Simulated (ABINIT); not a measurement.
# BN: shift of the fundamental gap against temperature, fitted and tested on a withheld row

System: BN, 1 B and 1 N in the cell, space group F-43m. Cell as run: a = 2.564, b = 2.564, c = 2.564 Å, angles 60.0, 60.0, 60.0°, 2 atoms. From the study “Zero-point renormalisation of the gap of BN by perturbation theory”.

Method: DFT LDA, scalar-relativistic, plane waves, PseudoDojo norm-conserving pseudopotentials (ABINIT 10.8.3). Settings shared by all rows: cutoff 42 Ha, 24×24×24 k-mesh, fixed occupations, 4×4×4 q-mesh, fine mesh 24×24×24, 14 bands, sternheimer 1, zcut 0.01 eV, froehlich correction on. The Fröhlich pole makes the plain sum converge as a + b/N at large N. The last two meshes, N = 16 and 24, extrapolate to a = -392 meV, against -402 meV with the analytic term on the densest mesh; coarser meshes do not yet follow the law. Without the analytic Fröhlich term at the zone centre the densest mesh gives -354 meV against -402 meV with it. The difference is the size of the analytic term on this mesh.

Non-adiabatic Allen-Heine-Cardona theory, fixed cell.

Results; the value marked ? is withheld:

| temperature (K) | shift of the fundamental gap (meV) |
| --- | --- |
| 0 | ? |
| 100 | -403 |
| 200 | -405 |
| 300 | -414 |
| 400 | -429 |
| 500 | -450 |
| 600 | -477 |
| 700 | -508 |
| 800 | -541 |

Q: Fit the rows given and predict the shift of the fundamental gap at temperature = 0 K.

**Law.** In a one-oscillator model the gap shift follows the Bose–Einstein number n = 1/(exp(Θ/T) − 1). A scan over Θ on the fitted rows gives the least misfit at Θ = 1220 K, and the rest is a straight line in n. In symbols, ΔE = c0 + c1 n, with shift of the fundamental gap in meV.

**Fit.** Least squares on 8 rows: the means are 0.100724 for n and -453.375 for the value; the sums about the means are Sxx = 0.0757932 and Sxy = -37.1903. So c1 = Sxy/Sxx = -490.68 and c0 = -453.375 − c1 × 0.100724 = -403.95.

| temperature (K) | n | computed | fit | computed − fit |
| --- | --- | --- | --- | --- |
| 100 | 5.031e-6 | -403 | -404.0 | 1.0 |
| 200 | 0.0022479 | -405 | -405.1 | 0.1 |
| 300 | 0.017433 | -414 | -412.5 | -1.5 |
| 400 | 0.049713 | -429 | -428.3 | -0.7 |
| 500 | 0.095483 | -450 | -450.8 | 0.8 |
| 600 | 0.15061 | -477 | -477.9 | 0.9 |
| 700 | 0.21215 | -508 | -508.0 | 0.0 |
| 800 | 0.27815 | -541 | -540.4 | -0.6 |

An adiabatic single oscillator would have c0 = c1/2 = -245 meV; the fit has c0 = -404 meV. The two need not agree: several modes take part, and in a polar crystal a non-adiabatic part adds to the shift at all temperatures.

**Prediction.** At temperature = 0 K, n = 0, so the law predicts -403.9 meV. The computed value is -402 meV, 1.9 above the prediction (0.5 % of it). The row lies beyond the fitted rows, so this is an extrapolation. The miss is 2.4 times the rms residual of the fit, 0.8.

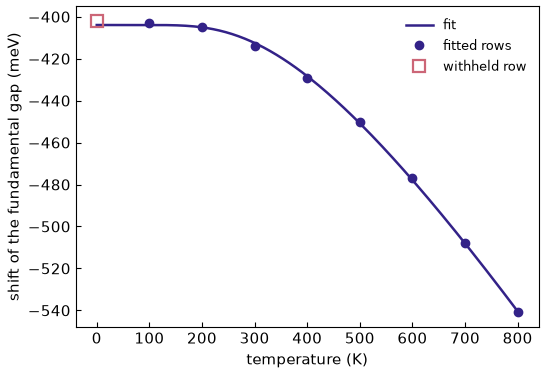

The rows, the fitted law and the withheld row.

Measured cost of this study's runs, whether or not they are used above (ABINIT, LDA, BN, 2 atoms, cutoff 42 Ha, q-mesh 4×4×4), all on 5 MPI ranks of Intel Xeon at 2.80GHz (Skylake/Cascade Lake), shared host:

| run | k-mesh | dense mesh | wall time |
| --- | --- | --- | --- |
| phonons and first-order potentials by linear response | 8×8×8 | – | 11 min |
| electron-phonon self-energy | 24×24×24 | 24×24×24 | 49 s |

Each time is that of one step. Some steps read the files of earlier runs, which need not all be listed here.

[Hosts, paths, dates, database ids (printed as entryN), source tags and the programs' standing remarks are cut or masked in the printed files.]
